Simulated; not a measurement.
# How electrons decay in BAsO₄

BAsO₄, tetragonal, space group I4̄ (No. 82), a = 4.492 Å and c = 6.812 Å. The states were computed for this cell by PBE. Shown are waves along the normal of the (100) plane, without any component across it: on the right those that travel, on the left how fast the others decay. Energies count from the highest filled level.

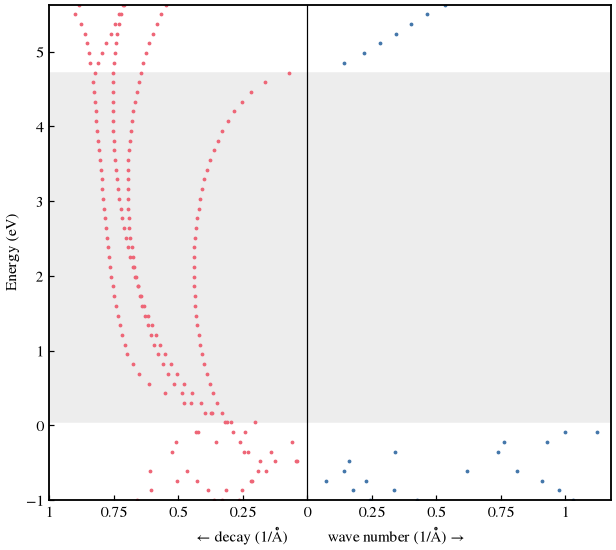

In the shaded range no wave travels along this direction; there every state dies off. The slowest one falls off by a factor e over 2.3 Å where it decays the fastest, 2.1 eV above the lower edge of that range. The chance to tunnel goes with the square of the amplitude: a layer 2.0 nm thick passes of the order of exp(−2 × 0.44 × 20) = 2 × 10⁻⁸ of the waves at that energy. PBE makes the gap too small as a rule, and with it the decay. Whether BAsO₄ takes this structure at room conditions isn't tested here.

Run time: 2.1 min on 2 threads of Arm Neoverse N1, shared host (SCF and transmission, PBE, BAsO4, 6 atoms, k-mesh 10×10×10, cutoff 420 eV).
